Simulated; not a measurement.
Run report: FeO2, single-point calculation

FeO2 (Cmcm, 6 atoms in the cell), computed with DFT PBE, scalar-relativistic, plane waves, PAW, spin-polarised.

The structure derives from a Materials Project entry. Figures and captions count atoms from 1; the log counts them from 0 in places.

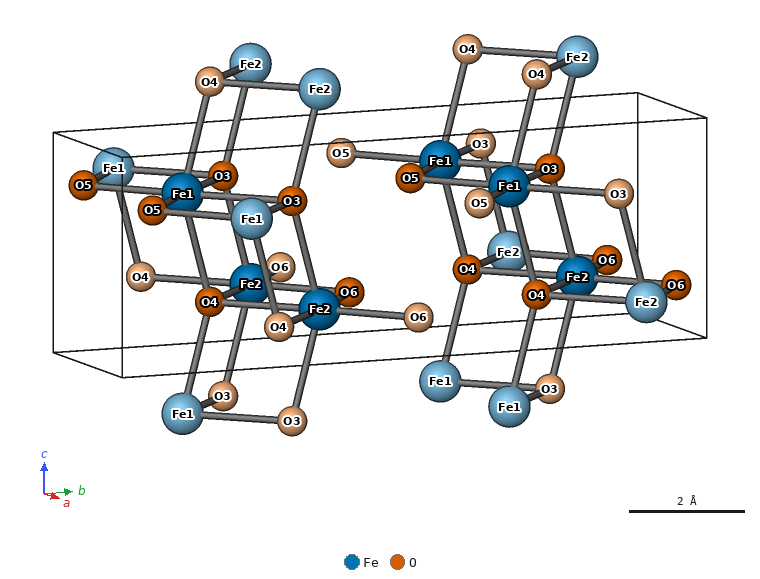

The structure (ball-and-stick view of the cell 2 times as large as that of the calculation, set on its symmetry axes, seen slightly off an axis; neighbours outside the cell are drawn fainter; atoms are numbered from 1 in the order of the input).

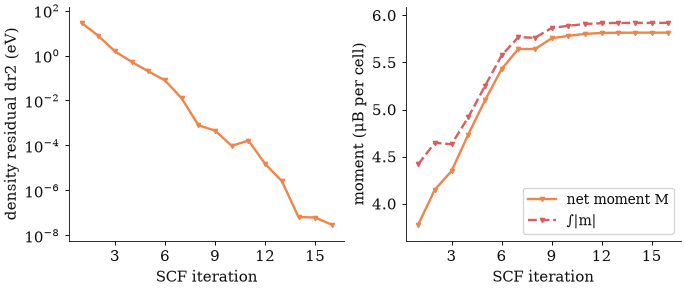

Convergence of the self-consistent field: density residual dr2 and magnetic moment against the SCF iteration. The residual falls almost steadily, with no more than small rises. The net moment goes from 3.8 to 5.8 μB per cell.

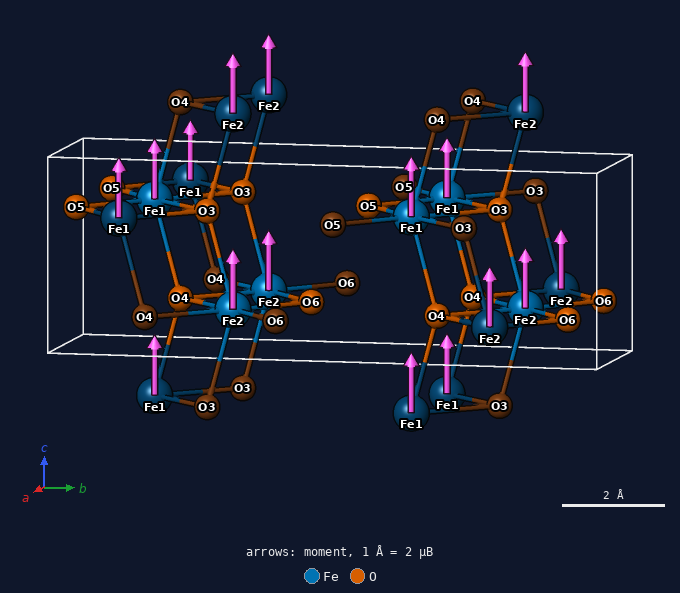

Magnetic moments of the sites as pink arrows (ball-and-stick view of the cell 2 times as large as that of the calculation, set on its symmetry axes, seen slightly off an axis; neighbours outside the cell are drawn fainter; atoms are numbered from 1 in the order of the input); small moments hardly show. The run is collinear, so the axis drawn is arbitrary. Site moments: Fe1, Fe2 (2.47 μB); O5, O6 (0.14 μB). They are counted near the atoms and needn't add up to the moment of the cell.

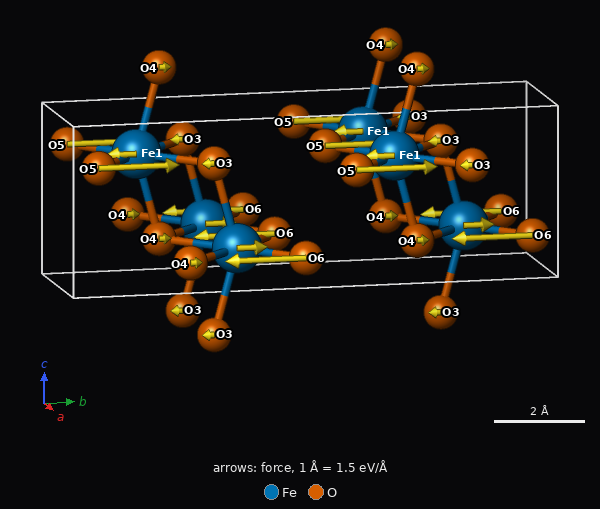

Forces on the atoms as yellow arrows (ball-and-stick view of the cell 2 times as large as that of the calculation, set on its symmetry axes, seen slightly off an axis; bonded neighbours outside the cell are drawn too; atoms are numbered from 1 in the order of the input). The largest act on O5, O6 (2.81 eV/Å); Fe1, Fe2 (1.09 eV/Å). The geometry is not a stationary point of this energy.

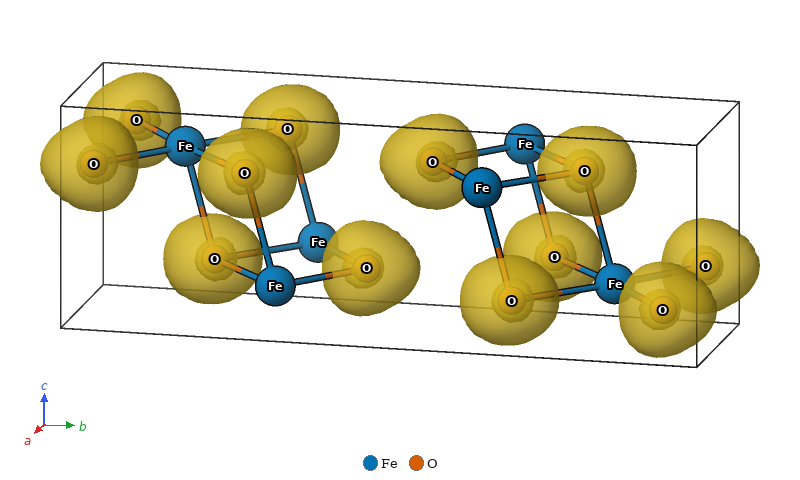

Isosurface of the ELF at 0.7 (yellow), seen slightly off an axis. Only the valence region is drawn (cores and ρ < 0.01 e/Å³ removed). Sticks mark near contacts. The outline is the cell set on symmetry axes. Values along the shortest contacts: Fe–O (1.95 Å): the ELF is about 0.25 at the midpoint; no shared pair; the contact is polar. Fe–O (2.02 Å): the ELF is about 0.20 at the midpoint; no shared pair; the contact is polar. The fields are those of the smooth PAW valence density.

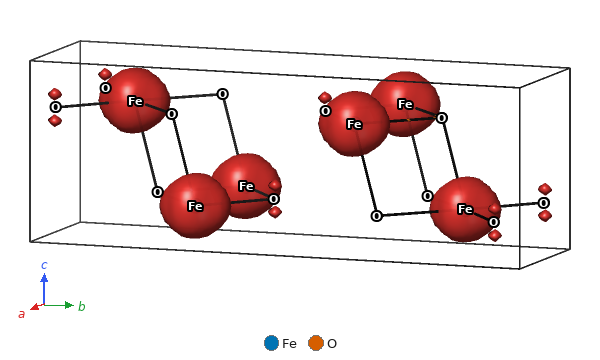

Isosurface of the spin density (up minus down) at +0.4 e/Å³ (red), seen slightly off an axis. Sticks mark near contacts. The outline is the cell set on symmetry axes. The cell of the calculation (6 atoms) carries 5.8 μB net.

The input that produced these results follows, with the program's output.

**The input**
```yaml
crystal:
  lattice:
    - [1.522434, -5.56429, 0.0]
    - [1.522434, 5.56429, 0.0]
    - [0.0, 0.0, 3.897314]
  atoms:
    - { symbol: Fe, position: [0.337607, 0.662393, 0.75], spin: 2.59 }
    - { symbol: Fe, position: [0.662393, 0.337607, 0.25], spin: 2.59 }
    - { symbol: O, position: [0.709301, 0.290699, 0.75] }
    - { symbol: O, position: [0.290699, 0.709301, 0.25] }
    - { symbol: O, position: [0.947785, 0.052215, 0.75], spin: 0.13 }
    - { symbol: O, position: [0.052215, 0.947785, 0.25], spin: 0.13 }
basis:
  ecutwfc: 420
kpoints:
  mp_grid: { grid: [12, 12, 10] }
hamiltonian:
  xc: pbe
scf:
  occupations: { method: gaussian, width: 0.1 }
output:
  forces: true
  stress: true
  eigenvalues: true
  populations: true
  write_density: true
  write_potential: true
  elf: true
  volumetric_format: npy
magnetization:
  spin_polarized: true
```

Run as:
```bash
dft run input.yaml --threads 1 --pin off --max-ram 2560MiB --backend cpu --events-out ev --progress --plain --runs-dir out
```

**The program's output**
```
Engine: dft, aarch64-unknown-linux-gnu
Pseudopotentials: kind: paw
Pseudopotential: Fe, paw, valence charge 16, recommended cutoff 420 eV (normal), Fe.paw
Pseudopotential: O, paw, valence charge 6, recommended cutoff 420 eV (normal), O.paw
Functional definition: PBE
  parameter kappa = 0.804
  parameter beta = 0.06672455060314922
  exchange = pbe_x(kappa = kappa, mu = beta*pi^2/3)
  correlation = pbe_c(beta = beta)
Crystal: 6 atoms, lattice volume = 66.030 Å³
Basis set: ecut = 420 eV, 1279 PW (Γ), exchange–correlation on 80×80×54 points (8 copies of the dense FFT grid, shifted against one another)
Bands: 37, of which v1, the nominal top of the filled ones, is band 28 counted from 1 (27 counted from 0)
Symmetry: 8 space group operations
Space group: Cmcm (ITA 63), of the structure as read, at distance tolerance 4.0e-5 Å
Magnetic group: BNS 63.457 (UNI 555), of the structure as read, at distance tolerance 4.0e-5 Å
k-points: 258 of 1440
Non-local potential: Fe, projectors of the file, l = 0: 3, l = 1: 2, l = 2: 3, l = 3: 1
Non-local potential: O, projectors of the file, l = 0: 2, l = 1: 2, l = 2: 1
PAW form: soft (Blöchl's): semilocal exchange-correlation on the pseudo side does not see the compensation charge
PAW one-centre angular grid: Fe, 590 points (default); XC on 64 Gauss nodes
PAW one-centre angular grid: O, 110 points (default); XC on 64 Gauss nodes
Initial density: superposition of atomic densities (chi_scale 0.1, normalization cell, long waves kept (reshape's long-wave potential 0.31 eV rms))
Starting moments: Σ|m| = 5.44 μB on 4 of 6 sites
Initial wavefunctions: pseudopotential atomic-orbital guess
Functional: x = pbe(κ = 0.804, μ = 0.2195149727645171), c = pbe(β = 0.06672455060314922)
SCF iter   1: F=—  HF=-11226.283191 eV  |F-HF|=—  |Δ(HF+E_count)|=         —  Δρ=1.01e-1 (↑9.34e-2 ↓1.01e-1)  dr2=2.83e1  dr2_m=4.04e-1  M=3.777 μB ∫|m|=4.418 μB  β_m=0.30  ethr=3.10e-3  ⟨swp⟩=5.7  Hψ=68767  notcnv=0
Mixer restart at iter 1: flushing history
preconditioner: auto → Kerker (q_TF=auto, 2.654 Å⁻¹)  [metal: Δε(μ)=0.001 eV  Ē_g=9.899 eV  σ=0.100 eV  W_gap=0.00  n_scr=14 (ndim 8)  ℏωp=28.9 eV  f_vac=0.014  D(μ)=9.50/eV (n_scr^D=148)]
spin=Collinear: Kerker preconditioning applied to the charge; magnetization (m = ρ↑ − ρ↓) channel mixes plain (no charge-response kernel on spin).
SCF iter   2: F=—  HF=-11225.374252 eV  |F-HF|=—  |Δ(HF+E_count)|=   9.09e-1  Δρ=4.21e-2 (↑4.21e-2 ↓3.91e-2)  dr2=7.50e0  dr2_m=1.22e-1  M=4.150 μB ∫|m|=4.648 μB  β_m=0.38  ethr=3.10e-3  ⟨swp⟩=3.0  Hψ=42757  notcnv=0  defer=1295
SCF iter   3: F=—  HF=-11224.714351 eV  |F-HF|=—  |Δ(HF+E_count)|=   6.60e-1  Δρ=2.08e-2 (↑1.91e-2 ↓2.08e-2)  dr2=1.53e0  dr2_m=2.67e-2  M=4.347 μB ∫|m|=4.631 μB  β_m=0.54  ethr=3.10e-3  ⟨swp⟩=2.5  Hψ=32760  notcnv=0  defer=1251
SCF iter   4: F=—  HF=-11225.150141 eV  |F-HF|=—  |Δ(HF+E_count)|=   4.36e-1  Δρ=2.24e-2 (↑1.47e-2 ↓2.24e-2)  dr2=5.23e-1  dr2_m=6.87e-2  M=4.734 μB ∫|m|=4.917 μB  β_m=0.65  ethr=2.74e-3  ⟨swp⟩=2.7  Hψ=31239  notcnv=0  defer=1221
SCF iter   5: F=—  HF=-11225.462066 eV  |F-HF|=—  |Δ(HF+E_count)|=   3.12e-1  Δρ=1.94e-2 (↑1.03e-2 ↓1.94e-2)  dr2=1.97e-1  dr2_m=9.70e-2  M=5.096 μB ∫|m|=5.248 μB  β_m=0.76  ethr=9.33e-4  ⟨swp⟩=2.3  Hψ=32816  notcnv=0  defer=1113
SCF iter   6: F=—  HF=-11225.510179 eV  |F-HF|=—  |Δ(HF+E_count)|=   4.81e-2  Δρ=1.11e-2 (↑1.11e-2 ↓2.81e-3)  dr2=7.80e-2  dr2_m=2.04e-2  M=5.429 μB ∫|m|=5.574 μB  β_m=0.90  ethr=3.52e-4  ⟨swp⟩=2.2  Hψ=36974  notcnv=0  defer=1065
SCF iter   7: F=—  HF=-11225.505044 eV  |F-HF|=—  |Δ(HF+E_count)|=   5.14e-3  Δρ=4.70e-3 (↑2.49e-3 ↓4.70e-3)  dr2=1.24e-2  dr2_m=5.62e-3  M=5.643 μB ∫|m|=5.768 μB  β_m=0.82  ethr=1.39e-4  ⟨swp⟩=2.7  Hψ=33650  notcnv=0  defer=1000
SCF iter   8: F=—  HF=-11225.504790 eV  |F-HF|=—  |Δ(HF+E_count)|=   2.54e-4  Δρ=1.61e-3 (↑1.20e-3 ↓1.61e-3)  dr2=7.90e-4  dr2_m=9.22e-4  M=5.642 μB ∫|m|=5.762 μB  β_m=0.91  ethr=2.22e-5  ⟨swp⟩=2.1  Hψ=27926  notcnv=0  defer=998
SCF iter   9: F=—  HF=-11225.505577 eV  |F-HF|=—  |Δ(HF+E_count)|=   7.87e-4  Δρ=9.34e-4 (↑6.92e-4 ↓9.34e-4)  dr2=4.57e-4  dr2_m=2.77e-4  M=5.756 μB ∫|m|=5.865 μB  β_m=0.96  ethr=1.41e-6  ⟨swp⟩=2.0  Hψ=34254  notcnv=0  defer=998
SCF iter  10: F=—  HF=-11225.505687 eV  |F-HF|=—  |Δ(HF+E_count)|=   1.10e-4  Δρ=4.29e-4 (↑4.29e-4 ↓3.80e-4)  dr2=9.59e-5  dr2_m=7.96e-5  M=5.782 μB ∫|m|=5.889 μB  β_m=0.98  ethr=8.16e-7  ⟨swp⟩=2.1  Hψ=28572  notcnv=0  defer=996
SCF iter  11: F=—  HF=-11225.505749 eV  |F-HF|=—  |Δ(HF+E_count)|=   6.18e-5  Δρ=5.14e-4 (↑2.71e-4 ↓5.14e-4)  dr2=1.65e-4  dr2_m=5.95e-5  M=5.803 μB ∫|m|=5.908 μB  β_m=0.98  ethr=1.71e-7  ⟨swp⟩=2.2  Hψ=31382  notcnv=0  defer=996
SCF iter  12: F=—  HF=-11225.505740 eV  |F-HF|=—  |Δ(HF+E_count)|=   8.75e-6  Δρ=8.93e-5 (↑8.93e-5 ↓7.45e-5)  dr2=1.51e-5  dr2_m=1.48e-6  M=5.813 μB ∫|m|=5.917 μB  β_m=0.99  ethr=1.71e-7  ⟨swp⟩=2.1  Hψ=29569  notcnv=0  defer=996
SCF iter  13: F=—  HF=-11225.505741 eV  |F-HF|=—  |Δ(HF+E_count)|=   1.35e-6  Δρ=3.74e-5 (↑3.74e-5 ↓2.28e-5)  dr2=2.61e-6  dr2_m=7.60e-8  M=5.815 μB ∫|m|=5.919 μB  β_m=0.99  ethr=2.69e-8  ⟨swp⟩=2.0  Hψ=27274  notcnv=0  defer=995
SCF iter  14: F=—  HF=-11225.505742 eV  |F-HF|=—  |Δ(HF+E_count)|=   2.16e-7  Δρ=9.40e-6 (↑5.34e-6 ↓9.40e-6)  dr2=6.55e-8  dr2_m=2.02e-8  M=5.816 μB ∫|m|=5.920 μB  β_m=1.00  ethr=4.65e-9  ⟨swp⟩=2.6  Hψ=28089  notcnv=0  defer=995
iter 15 met the thresholds in force, and the SCF goes on: an eigenvalue changes by 0.91 meV, over its tolerance of 0.50 meV (output.eigenvalues, Limitations)
SCF iter  15: F=-11225.505742 eV  HF=-11225.505742 eV  |F-HF|=4.76e-8  |Δ(HF+E_count)|=   3.71e-8  Δρ=7.16e-6 (↑3.43e-6 ↓7.16e-6)  dr2=6.20e-8  dr2_m=4.13e-9  M=5.816 μB ∫|m|=5.920 μB  β_m=1.00  ethr=1.17e-10  ⟨swp⟩=11.5  Hψ=126164  notcnv=0
SCF iter  16: F=-11225.505742 eV  HF=-11225.505742 eV  |F-HF|=2.49e-8  |Δ(HF+E_count)|=   3.90e-9  Δρ=4.09e-6 (↑2.88e-6 ↓4.09e-6)  dr2=2.97e-8  dr2_m=2.03e-9  M=5.816 μB ∫|m|=5.920 μB  ethr=1.11e-10  ⟨swp⟩=5.7  Hψ=104710  notcnv=0
SCF 1 converged in 16 iterations: F = -11225.505742 eV  dr2 = 2.97e-8
  greatest PAW one-centre occupation: 1.001 electrons in one spin orbital (limit 2), on the Fe atom at site 1 (counted from 0), in its partial waves of l = 1
WARN: an SCF from ferrimagnetic starting moments (-2.67, 2.67, 0.00, 0.00, 0.13, 0.13 Bohr magnetons, atom by atom) was not made, by what the run has read of turns of its moments that order reads lower: the deck asks for what bars it, or types moments that do (magnetization.spin_polarized, in the input reference, names some of the keys), or the run goes by scf.lower_state_search: light, the default, which as a rule tries one only behind a close that has lost an order of both signs, or on which an open d or half-filled 4f shell of a PAW file has lost a moment that was set nearer to Hund's than to what is left; or, under a Hubbard U, one that names an f shell that the input leaves bare beside given moments, or a larger moment for a shell of low spin that is given one. standard, with a start from the atoms, tries one behind each close (in a relaxation, ahead of its steps or at their end). To set out from that order, type those moments (crystal.atoms[].spin; where shells were raised to Hund's moment, beside crystal.symmetry.detect: false) under scf.lower_state_search: light. The bands of the close that named these starting moments, or of the one ahead of a search that led to it (under cold or Methfessel-Paxton smearing those of the Gaussian ahead of it) read a cost of -5.72 meV for the turn to them, carried on from a small turn (-5.72 by the pairs of d shells alone)
SCF converged after 16 iterations
an eigenvalue changed by more than its tolerance at an iteration that met the thresholds in force, so the SCF went on 1 time: the last check found none over its tolerance
Magnetization: 5.8164 μB (30.9082 up, 25.0918 down)
Absolute magnetization: 5.9262 μB (∫|ρ↑−ρ↓|, with the PAW one-centre terms)
Spin contamination: 0.1730 ħ² per cell (⟨S²⟩ above its minimum at these occupations)
Per-site moments (μB) at R_I (Å): [(2.4702970341175154, 0.8063490907085618), (2.4702970341175146, 0.8063490907085618), (0.020825735980267275, 0.8321637624562713), (0.020825735980266952, 0.8321637624562713), (0.14018195586396226, 0.8063490907085618), (0.14018195586396234, 0.8063490907085618)]
Free energy (F): -11225.505742 eV
Harris-Foulkes:  -11225.505742 eV  (|F-HF|=2.49e-8)
Internal energy: -11225.468070 eV  (E = F + TS)
E sigma→0 (E₀):  -11225.486906 eV
Entropy (-TS):   -0.037672 eV (-6.279 meV/atom)
Fermi energy:    8.315263 eV
--- Per-component energies (eV) ---
  E_band       = -795.427548
  E_kinetic    = 1364.871229
  E_local      = -7319.318521  (includes V_loc(G=0)·N_el)
  E_nonlocal   = 631.843485
  E_hartree    = 2959.966664
  E_xc         = -521.008672
  E_vxc        = -666.847594  (∫ρ·V_xc dr)
  E_paw        = -3356.182839  (= ΣΔE_a)
  E_vpaw       = -725.929729  (= ΣTr[D̂ρ^β])
  E_aug_tail   = 0.010953  (compensation charges beyond the density's cutoff)
  E_ewald      = -4985.650369
  E_smearing   = -0.037672  (= −TS)
  E_closure    = -0.000000  (closes the sum)
  Σ components = -11225.505742   (vs F -11225.505742, Δ=0.00e0)
--- Forces (eV/Å), atoms counted from 1 ---
  atom   1  Fe     0.00000000    -1.09485210     0.00000000
  atom   2  Fe    -0.00000000     1.09485210    -0.00000000
  atom   3  O     -0.00000000    -0.44472875     0.00000000
  atom   4  O      0.00000000     0.44472875    -0.00000000
  atom   5  O      0.00000000     2.80914953     0.00000000
  atom   6  O     -0.00000000    -2.80914953    -0.00000000
  max |Σ_I F_I| component: 4.44e-16 eV/Å
--- Stress (GPa, compression-positive) ---
      -31.842180       0.000000       0.000000
        0.000000     -15.970810       0.000000
        0.000000       0.000000      -3.717929
  P = ⅓ Tr σ = -17.1770 GPa (-171.770 kbar)
--- Band table (eV; the first three rows and the last of 516) ---
  k-point 0 ↑: bands = ["-81.5104", "-81.5082", "-47.7008", "-47.6946", "-47.5828", "-47.5694", "-47.2226", "-47.2102", "-11.3198", "-9.8584", "-9.6059", "-8.7972", "1.6659", "2.2263", "2.2285", "2.7091", "3.0514", "3.9016", "4.3755", "4.8967", "5.1653", "5.1672", "5.4509", "5.4737", "5.9191", "5.9395", "6.2718", "6.4741", "7.3113", "7.7229", "7.9027", "8.3014", "8.6362", "9.3676", "13.3989", "17.7748", "18.4452"]
  k-point 1 ↑: bands = ["-81.5103", "-81.5082", "-47.7006", "-47.6948", "-47.5825", "-47.5698", "-47.2224", "-47.2106", "-11.2735", "-9.8314", "-9.6346", "-8.8259", "1.5671", "2.2145", "2.2637", "2.7121", "3.0429", "3.9790", "4.3315", "4.9330", "5.0488", "5.0953", "5.5468", "5.5639", "5.5970", "5.9688", "6.3290", "6.4500", "7.0762", "7.9291", "8.0860", "8.3564", "8.6618", "9.3553", "13.5814", "17.7343", "18.4844"]
  k-point 2 ↑: bands = ["-81.5102", "-81.5084", "-47.7002", "-47.6952", "-47.5816", "-47.5708", "-47.2219", "-47.2119", "-11.1393", "-9.7534", "-9.7257", "-8.9058", "1.4210", "2.1816", "2.2801", "2.7237", "3.0171", "4.0855", "4.1773", "4.8207", "4.8885", "4.9407", "5.1992", "5.7290", "5.8396", "6.1066", "6.3692", "6.4398", "6.7319", "8.0030", "8.2177", "8.7356", "8.7579", "9.3195", "14.0820", "17.6538", "18.4466"]
  k-point 257 ↓: bands = ["-78.3820", "-78.3820", "-44.5901", "-44.5901", "-44.4810", "-44.4810", "-44.2633", "-44.2633", "-10.2382", "-10.2382", "-9.1623", "-9.1623", "2.6258", "2.6258", "3.7501", "3.7501", "3.8872", "3.8872", "4.3017", "4.3017", "5.3399", "5.3399", "7.3955", "7.3955", "8.3964", "8.3964", "8.6341", "8.6341", "9.0730", "9.0730", "10.5606", "10.5606", "10.6342", "10.6342", "17.4471", "17.4471", "18.0424"]
--- Löwdin populations: 6 sites ---
  site symbol       q [e]    m [muB]
     0     Fe     14.7048     2.6361
     1     Fe     14.7048     2.6361
     2      O      6.7094     0.0651
     3      O      6.7094     0.0651
     4      O      6.4768     0.1910
     5      O      6.4768     0.1910
  spilling = 0.003895 (of n_electrons = 56.000000)
```

**File populations.tsv**
```
# site	symbol	l	j	q_up	q_dn
# orbitals = lowdin
# n_electrons = 56.000000
# spilling = 0.003895
0	Fe	0_3S	-	0.995926	0.996162
0	Fe	0_4S	-	0.239709	0.215702
0	Fe	1_3P	-	2.998819	2.998441
0	Fe	2_3D	-	4.435962	1.824040
1	Fe	0_3S	-	0.995926	0.996162
1	Fe	0_4S	-	0.239709	0.215702
1	Fe	1_3P	-	2.998819	2.998441
1	Fe	2_3D	-	4.435962	1.824040
2	O	0_2S	-	0.945372	0.913868
2	O	1_2P	-	2.441864	2.408255
3	O	0_2S	-	0.945372	0.913868
3	O	1_2P	-	2.441864	2.408255
4	O	0_2S	-	0.959760	0.943549
4	O	1_2P	-	2.374150	2.199368
5	O	0_2S	-	0.959760	0.943549
5	O	1_2P	-	2.374150	2.199368
```

**Results in brief**

| quantity | value |
| --- | --- |
| outcome | converged |
| space group (tolerance 0.01 Å) | Cmcm (63) |
| electrons treated | 56 |
| free energy | −11225.5057 eV |
| Fermi energy | 8.315 eV |
| gap on the k-point mesh | none (metallic) |
| net moment of the cell | 5.82 μB |
| integrated absolute moment | 5.93 μB |
| pressure | −17.18 GPa |
| largest force (length of the vector) | 2.809 eV/Å |
| hardware | 1 thread of Arm Neoverse V2, 24 GiB of memory available, shared host |
| wall time | 2.3 min |
| peak memory | 1 GiB |

**Notes**

The electronic state found may not be the lowest one. Warnings of the run: another magnetic order may lie lower.
